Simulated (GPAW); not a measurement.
# Momentum dependence of losses in GaP

GaP, cubic, space group F4̄3m (No. 216); a = 5.451 Å. GPAW computed the loss function with PBE in the random-phase approximation, with local fields, on 11 × 11 × 11 k-points and with Lorentzian lines of 0.40 eV full width. Each curve belongs to one momentum that the fast electron hands over, and is widened by a Gaussian of 0.8 eV, much as a spectrometer would do.

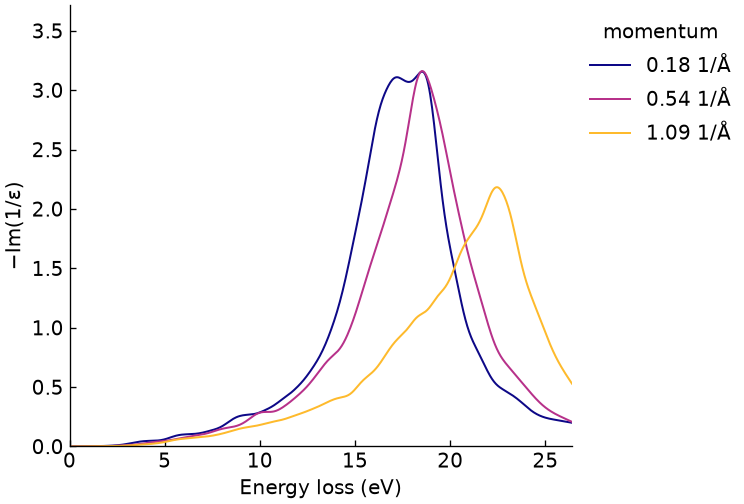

| momentum (1/Å) | highest point (eV) | its height |
| --- | --- | --- |
| 0.18 | 18.5 | 3.16 |
| 0.54 | 18.6 | 3.16 |
| 1.09 | 22.5 | 2.18 |

The highest point moves up with momentum, from 18.5 to 22.5 eV. Such a step can come from weight that passes from one maximum to another, rather than from one excitation that shifts. The momentum points along a body diagonal of the cube.

Small ripples in the curves can come from the mesh.

Wall times in the study that this comes from, which may hold more runs than are used here (GPAW, PBE, GaP, 2 atoms, cutoff 500 eV), all on 1 thread of Arm Neoverse V2, shared host:

| run | k-mesh | local-field cutoff | wall time |
| --- | --- | --- | --- |
| SCF | 7×7×7 | – | 2.7 s |
| states at fixed density | 11×11×11 | – | 18 s |
| loss spectrum | 11×11×11 | 60 eV | 13 s |

Each time is that of one step. Some steps read the files of earlier runs, which need not all be listed here.
